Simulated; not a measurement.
**AlN (F-43m): F_N, q = −1**

Wanted: the geometry of F_N at charge −1 in AlN (F-43m), and the states that it brings. We take a cell of 54 host atoms with 1 N taken out and 1 F put in.

Program: an electronic-structure code. Level of theory: plane-wave PAW DFT, r2SCAN; relaxation and single points of a defect supercell at fixed charge in a uniform background. Results are calculated unless marked as measured.

## (1) The structure

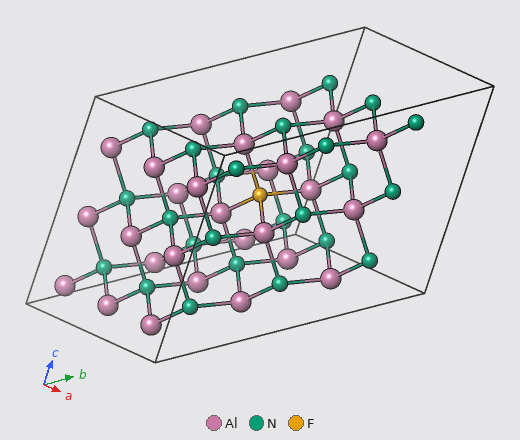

Start, viewed slightly off an axis; aluminium pink, nitrogen teal, fluorine orange.

The cell holds 54 atoms: 27 Al, 26 N and 1 F. Cell: a = 9.270 Å, b = 9.270 Å, c = 9.270 Å, α = 60.0°, β = 60.0°, γ = 60.0°. It derives from AlN (space group F-43m). Nearest the centre at fractional (0.417, 0.417, 0.417): F28 at 0.00 Å, Al27 at 1.89 Å, Al29 at 1.89 Å, Al33 at 1.89 Å, Al45 at 1.89 Å, N16 at 3.09 Å, N24 at 3.09 Å, N12 at 3.09 Å. The cell carries charge −1.

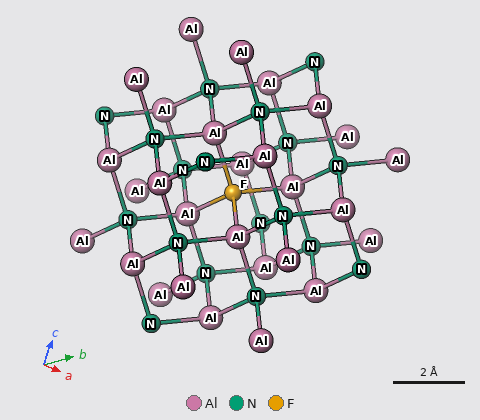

The atoms within 5 Å of the centre.

Structure file:

```xyz
54
Lattice="0.0000 6.5546 6.5546 6.5546 0.0000 6.5546 6.5546 6.5546 0.0000" Properties=species:S:1:pos:R:3 pbc="T T T"
Al    0.0000    0.0000    0.0000
N     1.0924    1.0924    1.0924
Al    2.1849    2.1849    0.0000
N     3.2773    3.2773    1.0924
Al    4.3698    4.3698    0.0000
N     5.4622    5.4622    1.0924
Al    2.1849    0.0000    2.1849
N     3.2773    1.0924    3.2773
Al    4.3698    2.1849    2.1849
N     5.4622    3.2773    3.2773
Al    6.5546    4.3698    2.1849
N     7.6471    5.4622    3.2773
Al    4.3698    0.0000    4.3698
N     5.4622    1.0924    5.4622
Al    6.5546    2.1849    4.3698
N     7.6471    3.2773    5.4622
Al    8.7395    4.3698    4.3698
N     9.8320    5.4622    5.4622
Al    0.0000    2.1849    2.1849
N     1.0924    3.2773    3.2773
Al    2.1849    4.3698    2.1849
N     3.2773    5.4622    3.2773
Al    4.3698    6.5546    2.1849
N     5.4622    7.6471    3.2773
Al    2.1849    2.1849    4.3698
N     3.2773    3.2773    5.4622
Al    4.3698    4.3698    4.3698
F     5.4622    5.4622    5.4622
Al    6.5546    6.5546    4.3698
N     7.6471    7.6471    5.4622
Al    4.3698    2.1849    6.5546
N     5.4622    3.2773    7.6471
Al    6.5546    4.3698    6.5546
N     7.6471    5.4622    7.6471
Al    8.7395    6.5546    6.5546
N     9.8320    7.6471    7.6471
Al    0.0000    4.3698    4.3698
N     1.0924    5.4622    5.4622
Al    2.1849    6.5546    4.3698
N     3.2773    7.6471    5.4622
Al    4.3698    8.7395    4.3698
N     5.4622    9.8320    5.4622
Al    2.1849    4.3698    6.5546
N     3.2773    5.4622    7.6471
Al    4.3698    6.5546    6.5546
N     5.4622    7.6471    7.6471
Al    6.5546    8.7395    6.5546
N     7.6471    9.8320    7.6471
Al    4.3698    4.3698    8.7395
N     5.4622    5.4622    9.8320
Al    6.5546    6.5546    8.7395
N     7.6471    7.6471    9.8320
Al    8.7395    8.7395    8.7395
N     9.8320    9.8320    9.8320
```

The host's dielectric constants go in as inputs: 4.64 for the electrons alone, 8.52 with the ions, computed on the host (DFPT, PBEsol, on the r2SCAN cell), and a cell off the functional's own equilibrium shifts the ionic part.

The cell's shortest repeat is 9.3 Å.

The run is spin-polarised, with the moment locked to 1 μB.

## (2) Relaxing the atoms, r2SCAN

Random displacements of about 0.05 Å break the site symmetry at the start, so that the relaxation can reach a distorted minimum if there is one. Forces are taken at one point at (¼, ¼, ¼). The cell holds 1 electron more than the neutral one, with a uniform background that keeps it neutral on the whole. The electron count is odd, so at least one spin is unpaired; this run locks the moment at 1 μB.

Input file qm1_M1.relax/input.yaml:

```yaml
crystal:
  lattice:
    - [0.0, 6.55463774, 6.55463774]
    - [6.55463774, 0.0, 6.55463774]
    - [6.55463774, 6.55463774, 0.0]
  atoms:
    - { symbol: Al, position: [0.0, 0.0, 0.0] }
    - { symbol: "N", position: [0.08333333, 0.08333333, 0.08333333] }
    - { symbol: Al, position: [0.0, 0.0, 0.33333333] }
    - { symbol: "N", position: [0.08333333, 0.08333333, 0.41666667] }
    - { symbol: Al, position: [0.0, 0.0, 0.66666667] }
    - { symbol: "N", position: [0.08333333, 0.08333333, 0.75] }
    - { symbol: Al, position: [0.0, 0.33333333, 0.0] }
    - { symbol: "N", position: [0.08333333, 0.41666667, 0.08333333] }
    - { symbol: Al, position: [0.0, 0.33333333, 0.33333333] }
    - { symbol: "N", position: [0.08333333, 0.41666667, 0.41666667] }
    - { symbol: Al, position: [0.0, 0.33333333, 0.66666667] }
    - { symbol: "N", position: [0.08333333, 0.41666667, 0.75] }
    - { symbol: Al, position: [0.0, 0.66666667, 0.0] }
    - { symbol: "N", position: [0.08333333, 0.75, 0.08333333] }
    - { symbol: Al, position: [0.0, 0.66666667, 0.33333333] }
    - { symbol: "N", position: [0.08333333, 0.75, 0.41666667] }
    - { symbol: Al, position: [0.0, 0.66666667, 0.66666667] }
    - { symbol: "N", position: [0.08333333, 0.75, 0.75] }
    - { symbol: Al, position: [0.33333333, 0.0, 0.0] }
    - { symbol: "N", position: [0.41666667, 0.08333333, 0.08333333] }
    - { symbol: Al, position: [0.33333333, 0.0, 0.33333333] }
    - { symbol: "N", position: [0.41666667, 0.08333333, 0.41666667] }
    - { symbol: Al, position: [0.33333333, 0.0, 0.66666667] }
    - { symbol: "N", position: [0.41666667, 0.08333333, 0.75] }
    - { symbol: Al, position: [0.33333333, 0.33333333, 0.0] }
    - { symbol: "N", position: [0.41666667, 0.41666667, 0.08333333] }
    - { symbol: Al, position: [0.33333333, 0.33333333, 0.33333333] }
    - { symbol: F, position: [0.41666667, 0.41666667, 0.41666667] }
    - { symbol: Al, position: [0.33333333, 0.33333333, 0.66666667] }
    - { symbol: "N", position: [0.41666667, 0.41666667, 0.75] }
    - { symbol: Al, position: [0.33333333, 0.66666667, 0.0] }
    - { symbol: "N", position: [0.41666667, 0.75, 0.08333333] }
    - { symbol: Al, position: [0.33333333, 0.66666667, 0.33333333] }
    - { symbol: "N", position: [0.41666667, 0.75, 0.41666667] }
    - { symbol: Al, position: [0.33333333, 0.66666667, 0.66666667] }
    - { symbol: "N", position: [0.41666667, 0.75, 0.75] }
    - { symbol: Al, position: [0.66666667, 0.0, 0.0] }
    - { symbol: "N", position: [0.75, 0.08333333, 0.08333333] }
    - { symbol: Al, position: [0.66666667, 0.0, 0.33333333] }
    - { symbol: "N", position: [0.75, 0.08333333, 0.41666667] }
    - { symbol: Al, position: [0.66666667, 0.0, 0.66666667] }
    - { symbol: "N", position: [0.75, 0.08333333, 0.75] }
    - { symbol: Al, position: [0.66666667, 0.33333333, 0.0] }
    - { symbol: "N", position: [0.75, 0.41666667, 0.08333333] }
    - { symbol: Al, position: [0.66666667, 0.33333333, 0.33333333] }
    - { symbol: "N", position: [0.75, 0.41666667, 0.41666667] }
    - { symbol: Al, position: [0.66666667, 0.33333333, 0.66666667] }
    - { symbol: "N", position: [0.75, 0.41666667, 0.75] }
    - { symbol: Al, position: [0.66666667, 0.66666667, 0.0] }
    - { symbol: "N", position: [0.75, 0.75, 0.08333333] }
    - { symbol: Al, position: [0.66666667, 0.66666667, 0.33333333] }
    - { symbol: "N", position: [0.75, 0.75, 0.41666667] }
    - { symbol: Al, position: [0.66666667, 0.66666667, 0.66666667] }
    - { symbol: "N", position: [0.75, 0.75, 0.75] }
  host:
    repeats: [3, 3, 3]
    atoms:
      - { symbol: Al, position: [0.0, 0.0, 0.0] }
      - { symbol: "N", position: [0.25, 0.25, 0.25] }
total_charge: -1
basis:
  ecutwfc: 500
  xc_grid: 2
hamiltonian:
  xc: r2scan
kpoints:
  mp_grid: { grid: [1, 1, 1], shift: [0.25, 0.25, 0.25] }
magnetization:
  spin_polarized: true
  initial_magnetization: 1
  spin_locking: { lock_magnetization: hard }
scf:
  occupations: { method: fixed }
  max_iter: 80
output:
  forces: true
  charged_corrections:
    epsilon: 4.64
    static_epsilon: 8.52
    defect_position: [0.416667, 0.416667, 0.416667]
relax:
  f_tol: 0.02
  max_steps: 80
  random_displacement: { amplitude: 0.05, seed: 3288 }
checkpoint:
  write: "../qm1_M1.relax.run"
  compress: false
  write_wavefunctions: true
  write_every: 100000
```

Run with:

```sh
> dft run input.yaml --threads 4 --pin off --max-ram 7536MiB --backend cpu --events-out ev --progress --plain --runs-dir out
```

Numbers of over 12 decimals in the logs are rounded to 6 here.

What it wrote:

```text
[... repeated set-up lines and file paths are left out, and long positions are rounded to six places ...]
Warning: This run holds its total moment fixed (magnetization.spin_locking.lock_magnetization: hard) and mixes its density by anderson or broyden (scf.mixing.algorithm, typed or taken by auto). [...]
Engine: dft, aarch64-unknown-linux-gnu
Pseudopotentials: kind: paw
Pseudopotential: Al, paw, valence charge 3, recommended cutoff 500 eV (meta_gga), Al.paw
Pseudopotential: N, paw, valence charge 5, recommended cutoff 500 eV (meta_gga), N.paw
Pseudopotential: F, paw, valence charge 7, recommended cutoff 500 eV (meta_gga), F.paw
Functional definition: r2SCAN
  parameter k0 = 0.174
  parameter k1 = 0.065
  parameter a1 = 4.9479
  exchange = r2scan_x(k0 = k0, k1 = k1, a1 = a1)
  correlation = r2scan_c
Crystal: 54 atoms, lattice volume = 563.217 Å³
Basis set: ecut = 500 eV, 14331 PW (Γ), exchange–correlation on 144×144×144 points (8 copies of the dense FFT grid, shifted against one another)
Bands: 164, of which v1, the nominal top of the filled ones, is band 110 counted from 1 (109 counted from 0)
Symmetry: 1 space group operations
k-points: 1
Non-local potential: Al, projectors of the file, l = 0: 2, l = 1: 2, l = 2: 1
Non-local potential: N, projectors of the file, l = 0: 2, l = 1: 2, l = 2: 1
Non-local potential: F, projectors of the file, l = 0: 2, l = 1: 2, l = 2: 1
PAW form: soft (Blöchl's): semilocal exchange-correlation on the pseudo side does not see the compensation charge
PAW frozen core: Al, regenerated for the run's functional (the file was generated under x = pbe(κ = 0.804, μ = 0.219515), c = pbe(β = 0.066725))
PAW frozen core: N, regenerated for the run's functional (the file was generated under x = pbe(κ = 0.804, μ = 0.219515), c = pbe(β = 0.066725))
PAW frozen core: F, regenerated for the run's functional (the file was generated under x = pbe(κ = 0.804, μ = 0.219515), c = pbe(β = 0.066725))
PAW one-centre angular grid: Al, 302 points (default); XC on 160 Gauss nodes
PAW one-centre angular grid: N, 302 points (default); XC on 160 Gauss nodes
PAW one-centre angular grid: F, 302 points (default); XC on 160 Gauss nodes
Initial density: superposition of atomic densities (chi_scale 0.1, normalization cell, long waves kept (reshape's long-wave potential 0.46 eV rms))
Starting moments: Σ|m| = 1 μB on 54 of 54 sites
Initial wavefunctions: pseudopotential atomic-orbital guess
Functional: x = r2scan, c = r2scan; τ floored in thin density (d = 2e-4 eV/Å³)
SCF iter   1: F=—  HF=-25513.614573 eV  |F-HF|=—  |Δ(HF+E_count)|=         —  Δρ=7.81e-2 (↑7.70e-2 ↓7.81e-2)  dr2=1.89e2  dr2_τ=4.18e0  dr2_m=1.20e-2  M=1.000 μB ∫|m|=1.001 μB  β_m=1.20  ethr=3.10e-3  ⟨swp⟩=5.0  Hψ=1074  notcnv=0  defer=104
preconditioner: auto → Resta (q_TF=auto, 2.331 Å⁻¹)  ε∞=3.3  [insulator: Δε(μ)=0.144 eV  Ē_g=15.322 eV  n_scr=112 (ndim 8)  ℏωp=23.2 eV  f_vac=0.000  ε∞_Penn≈3.3]
spin=Collinear: Resta preconditioning applied to the charge; magnetization (m = ρ↑ − ρ↓) channel mixes plain (no charge-response kernel on spin).
SCF iter   2: F=—  HF=-25477.015581 eV  |F-HF|=—  |Δ(HF+E_count)|=    3.66e1  Δρ=3.49e-2 (↑3.49e-2 ↓3.49e-2)  dr2=4.30e1  dr2_τ=4.24e-1  dr2_m=2.63e-3  M=1.000 μB ∫|m|=1.139 μB  β_m=1.20  ethr=3.10e-3  ⟨swp⟩=3.0  Hψ=754  notcnv=0  defer=104  κ⁻¹=1.0e0(r=1)
SCF iter   3: F=—  HF=-25470.407076 eV  |F-HF|=—  |Δ(HF+E_count)|=    6.61e0  Δρ=1.92e-2 (↑1.92e-2 ↓1.92e-2)  dr2=6.45e0  dr2_τ=7.69e-2  dr2_m=1.42e-3  M=1.000 μB ∫|m|=1.187 μB  β_m=1.20  ethr=3.10e-3  ⟨swp⟩=3.0  Hψ=594  notcnv=0  defer=104  κ⁻¹=7.3e-2(r=2)
SCF iter   4: F=—  HF=-25470.558257 eV  |F-HF|=—  |Δ(HF+E_count)|=   1.51e-1  Δρ=1.27e-2 (↑1.27e-2 ↓1.25e-2)  dr2=1.95e0  dr2_τ=2.83e-2  dr2_m=1.80e-3  M=1.000 μB ∫|m|=1.174 μB  β_m=1.20  ethr=2.95e-3  ⟨swp⟩=2.0  Hψ=356  notcnv=0  defer=104  κ⁻¹=5.6e-3(r=3)
SCF iter   5: F=—  HF=-25470.679475 eV  |F-HF|=—  |Δ(HF+E_count)|=   1.21e-1  Δρ=3.47e-3 (↑3.47e-3 ↓3.38e-3)  dr2=2.66e-1  dr2_τ=2.38e-3  dr2_m=1.28e-3  M=1.000 μB ∫|m|=1.232 μB  β_m=1.20  ethr=8.91e-4  ⟨swp⟩=3.0  Hψ=465  notcnv=0  defer=105  κ⁻¹=5.9e-4(r=4)
SCF iter   6: F=—  HF=-25470.707617 eV  |F-HF|=—  |Δ(HF+E_count)|=   2.81e-2  Δρ=1.50e-3 (↑1.50e-3 ↓1.44e-3)  dr2=8.23e-2  dr2_τ=3.08e-4  dr2_m=4.96e-4  M=1.000 μB ∫|m|=1.322 μB  β_m=1.20  ethr=1.21e-4  ⟨swp⟩=3.0  Hψ=463  notcnv=0  defer=105  κ⁻¹=2.1e-4(r=5)
SCF iter   7: F=—  HF=-25470.719352 eV  |F-HF|=—  |Δ(HF+E_count)|=   1.17e-2  Δρ=7.13e-4 (↑6.47e-4 ↓7.13e-4)  dr2=1.27e-2  dr2_τ=9.54e-5  dr2_m=1.48e-4  M=1.000 μB ∫|m|=1.444 μB  β_m=1.20  ethr=3.76e-5  ⟨swp⟩=4.0  Hψ=468  notcnv=0  defer=105  κ⁻¹=7.3e-5(r=6)
SCF iter   8: F=—  HF=-25470.722362 eV  |F-HF|=—  |Δ(HF+E_count)|=   3.01e-3  Δρ=3.70e-4 (↑3.52e-4 ↓3.70e-4)  dr2=3.54e-3  dr2_τ=1.77e-5  dr2_m=7.84e-5  M=1.000 μB ∫|m|=1.463 μB  β_m=1.20  ethr=5.82e-6  ⟨swp⟩=2.5  Hψ=463  notcnv=0  defer=105  κ⁻¹=1.6e-5(r=7)
SCF iter   9: F=—  HF=-25470.723454 eV  |F-HF|=—  |Δ(HF+E_count)|=   1.09e-3  Δρ=2.25e-4 (↑2.25e-4 ↓2.10e-4)  dr2=1.27e-3  dr2_τ=7.37e-6  dr2_m=1.68e-5  M=1.000 μB ∫|m|=1.443 μB  β_m=1.20  ethr=1.62e-6  ⟨swp⟩=3.0  Hψ=510  notcnv=0  defer=105  κ⁻¹=3.6e-6(r=8)
[...]
relax step  20: F+E_penalty+E_count = -25474.62228589 eV  Δ(F+E_penalty+E_count) = -6.749e-4 eV  max|allowed force component| = 4.161e-2 eV/Å  Δτ_max = 0.0048 Å  (8 SCF iters, dr2 threshold 4.78e-7 eV, accepted)
[...]
relax step  21: F+E_penalty+E_count = -25474.62240897 eV  Δ(F+E_penalty+E_count) = -1.231e-4 eV  max|allowed force component| = 1.415e-2 eV/Å  Δτ_max = 0.0034 Å  (8 SCF iters, accepted)
NSCF: frozen V_eff on 1 k-points
the band table was solved once a step of the walk had ended and its energy, with any forces and stress, was formed, with the checks that follow a solve (1940 applications of the Hamiltonian). They found nothing against the state; [...]
iter 1 solved again at ethr=3.37e-12 eV; its pass at ethr=3.10e-3 eV (dr2=7.38e-9 eV) is discarded
SCF iter   1: F=—  HF=-25474.622409 eV  |F-HF|=—  |Δ(HF+E_count)|=         —  Δρ=6.39e-7 (↑6.39e-7 ↓6.15e-7)  dr2=7.38e-9  dr2_τ=8.80e-11  dr2_m=1.08e-10  M=1.000 μB ∫|m|=1.260 μB  β_m=1.20  ethr=3.37e-12  ⟨swp⟩=1.0  Hψ=914  notcnv=0
SCF iter   2: F=-25474.622409 eV  HF=-25474.622409 eV  |F-HF|=3.82e-10  |Δ(HF+E_count)|=  8.91e-10  Δρ=4.54e-7 (↑4.54e-7 ↓4.52e-7)  dr2=4.03e-9  dr2_τ=3.81e-11  dr2_m=5.16e-12  M=1.000 μB ∫|m|=1.260 μB  ethr=3.37e-12  ⟨swp⟩=2.5  Hψ=556  notcnv=0
SCF 22 converged in 2 iterations: F = -25474.622409 eV  dr2 = 4.03e-9
NSCF: frozen V_eff on 1 k-points
the band table was solved once a step of the walk had ended and its energy, with any forces and stress, was formed, with the checks that follow a solve (1291 applications of the Hamiltonian). They found nothing against the state; [...]
SCF converged after 2 iterations
Stability not checked: this state was not tested for a lower state beside it, because the mixer in use, unlike msr1, does not test its closes by its own steps (another_mixer; see scf.mixing.algorithm and scf.lower_state_search)
Magnetization: 1.0000 μB (110.0000 up, 109.0000 down)
Absolute magnetization: 1.2688 μB (∫|ρ↑−ρ↓|, with the PAW one-centre terms)
Spin contamination: 0.0260 ħ² per cell (⟨S²⟩ above its minimum at these occupations)
Per-site moments (μB) at R_I (Å): [(0.000446696, 0.778546), (0.000557641, 0.773753), (-0.000363197, 0.765530), [... 51 left out ...]
Free energy (F): -25474.622409 eV
Harris-Foulkes:  -25474.622409 eV  (|F-HF|=3.82e-10)
Internal energy: -25474.622409 eV  (E = F + TS)
E sigma→0 (E₀):  -25474.622409 eV
Fermi energy:    10.308745 (↑ 10.308745, ↓ 7.905649) eV
--- Per-component energies (eV) ---
  E_band       = 292.125413
  E_kinetic    = 4441.401947
  E_local      = -6674.544303  (includes V_loc(G=0)·N_el)
  E_nonlocal   = 1496.742745
  E_hartree    = 2401.454520
  E_xc         = -2698.560836
  E_vxc        = -3262.151855  (∫ρ·V_xc dr)
  E_paw        = -16343.869827  (= ΣΔE_a)
  E_vpaw       = -688.612408  (= ΣTr[D̂ρ^β])
  E_aug_tail   = 0.001499  (compensation charges beyond the density's cutoff)
  E_vtau       = 176.378835  (kinetic-family band-sum trace: ∫τ·v_τ [+ j·A + Jᵃ·Aᵃ] dr)
  E_ewald      = -8094.825167
  E_core_change = -2.422988  (= ΣΔE_core)
  E_smearing   = -0.000000  (= −TS)
  E_closure    = 0.000000  (closes the sum)
  E_deformation_potential = -17.163931  (in the stress; not in F)
  Σ components = -25474.622409   (vs F -25474.622409, Δ=0.00e0)
--- Forces (eV/Å), atoms counted from 1 ---
  atom   1  Al    -0.00175019     0.00077623     0.00076264
  atom   2  N     -0.00056759    -0.00041165     0.00158648
  [... 9 atoms left out ...]
  atom  12  N     -0.00511791    -0.00060282     0.00179456
  [... 3 atoms left out ...]
  atom  16  N      0.00085306     0.00020154     0.00045921
  [... 7 atoms left out ...]
  atom  24  N      0.00246671    -0.00302178     0.00531624
  [... 2 atoms left out ...]
  atom  27  Al     0.00024683    -0.00552455    -0.00026866
  atom  28  F      0.00951303     0.00568643    -0.01357725
  atom  29  Al     0.01313466     0.00369368     0.00516371
  atom  30  N     -0.00935510    -0.00415574    -0.00175994
  [... 1 atom left out ...]
  atom  32  N     -0.00165756    -0.00129329     0.00038856
  atom  33  Al    -0.00059416     0.00240219     0.00273561
  [... 11 atoms left out ...]
  atom  45  Al     0.00390228    -0.00824127     0.00668597
  [... 9 atoms left out ...]
  max |Σ_I F_I| component: 3.93e-2 eV/Å
--- Charged-cell corrections in eV (Makov–Payne, q = -1.000 e, ε = 8.520) ---
  F (periodic)     = -25474.622409  (uncorrected; the corrections below are reported, never added to it)
  E_corr1          = +0.295549  (monopole, q²α_M/2εL)
  F Makov-Payne    = -25474.326860  (F + E_corr1; no measured alignment; for a localised charge, not one spread in a band: unchecked)
  no potential alignment in this run, which stands beside a crystal: run the host's input off dft write-host-input, and read the two finished runs by dft place-levels (neither reads a slab, a wire or a sheet, whose cell leaves a vacuum)
--- Band table (eV) ---
  k-point 0 ↑: bands = ["-19.7440", "-8.8698", "-8.1630", "-7.8069", [... 156 left out ...] "18.3409", "18.4182", "18.6171", "18.8181"]
  k-point 0 ↓: bands = ["-19.7323", "-8.8537", "-8.1440", "-7.7824", [... 156 left out ...] "18.4371", "18.4624", "18.6533", "18.8585"]
--- Relaxed structure (21 steps of the walk, 21 accepted, 0 SCFs on fresh bases) ---
  F+E_penalty+E_count = -25474.62240897 eV   max|allowed force component| = 1.415e-2 eV/Å
  atoms:
    - { symbol: Al, position: [-0.002706, 0.002595, -0.003661] }
    - { symbol: N, position: [0.082259, 0.084834, 0.080171] }
    [... 9 atoms left out ...]
    - { symbol: N, position: [0.075120, 0.422231, 0.750604] }
    [... 3 atoms left out ...]
    - { symbol: N, position: [0.088982, 0.746750, 0.412866] }
    [... 7 atoms left out ...]
    - { symbol: N, position: [0.408358, 0.074434, 0.759705] }
    [... 2 atoms left out ...]
    - { symbol: Al, position: [0.329314, 0.336825, 0.342168] }
    - { symbol: F, position: [0.548724, 0.287976, 0.547737] }
    - { symbol: Al, position: [0.321846, 0.326662, 0.678860] }
    - { symbol: N, position: [0.402812, 0.424589, 0.760144] }
    [... 1 atom left out ...]
    - { symbol: N, position: [0.413213, 0.751909, 0.078314] }
    - { symbol: Al, position: [0.347639, 0.655350, 0.327168] }
    [... 11 atoms left out ...]
    - { symbol: Al, position: [0.676933, 0.345699, 0.318923] }
    [... 9 atoms left out ...]
```

Run time: 6.2 min. Hardware: 4 threads of Arm Neoverse V1, shared host; peak memory 1.8 GiB; 24 min of CPU time.

[end of part 1 of 2]

[Logs are printed without paths, hosts, clocks, repeated set-up lines and the standing remarks that a program may print on its own settings, such as how far it seeks lower states.]

[Hosts, paths, dates, database ids (printed as entryN), source tags and the programs' standing remarks are cut or masked in the printed files.]

[A defect's name tells the site on which it was built; relaxed atoms can leave that site.]

[For some hosts the program warned that the k-mesh of the response run may be too coarse for force constants and the static dielectric constant; such warnings are not shown here.]
